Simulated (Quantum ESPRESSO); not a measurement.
# Infrared lines of MgS

MgS (space group F4̄3m, No. 216), with a = 5.593 Å. Zone-centre modes computed with LDA in Quantum ESPRESSO, at the computed lattice constants. Each line is drawn with a width of 12 cm⁻¹, chosen for the plot; the lines are those of transverse modes, and the longitudinal ones of polar modes lie higher.

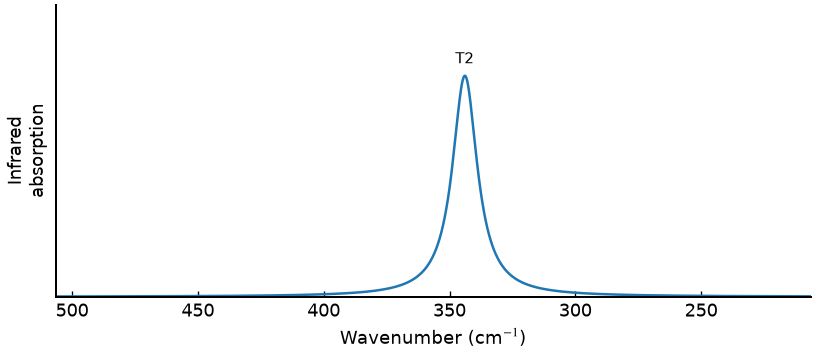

With two atoms in the primitive cell there are 3 optical modes. The two transverse ones lie at 343.9 cm⁻¹; the longitudinal one is lifted by its electric field.

MgS normally takes another structure (Fm3̄m).

Wall times in the study that this comes from, which may hold more runs than are used here (LDA, MgS, 2 atoms, k-mesh 8×8×8, cutoff 55 Ry), on shared hosts:

| program | run | hardware | wall time |
| --- | --- | --- | --- |
| Quantum ESPRESSO's pw.x | SCF | 4 MPI ranks of AMD EPYC 9R14 (Zen 4) | 6.4 s |
| Quantum ESPRESSO's ph.x | phonons by linear response | 4 MPI ranks of AMD EPYC 9R14 (Zen 4) | 52 s |
| Quantum ESPRESSO's dynmat.x | zone-centre modes, IR and Raman | 1 thread of AMD EPYC 9R14 (Zen 4) | 0.63 s |

Each time is that of one step. Some steps read the files of earlier runs, which need not all be listed here.

[This study's Quantum ESPRESSO runs used version 7.5.]
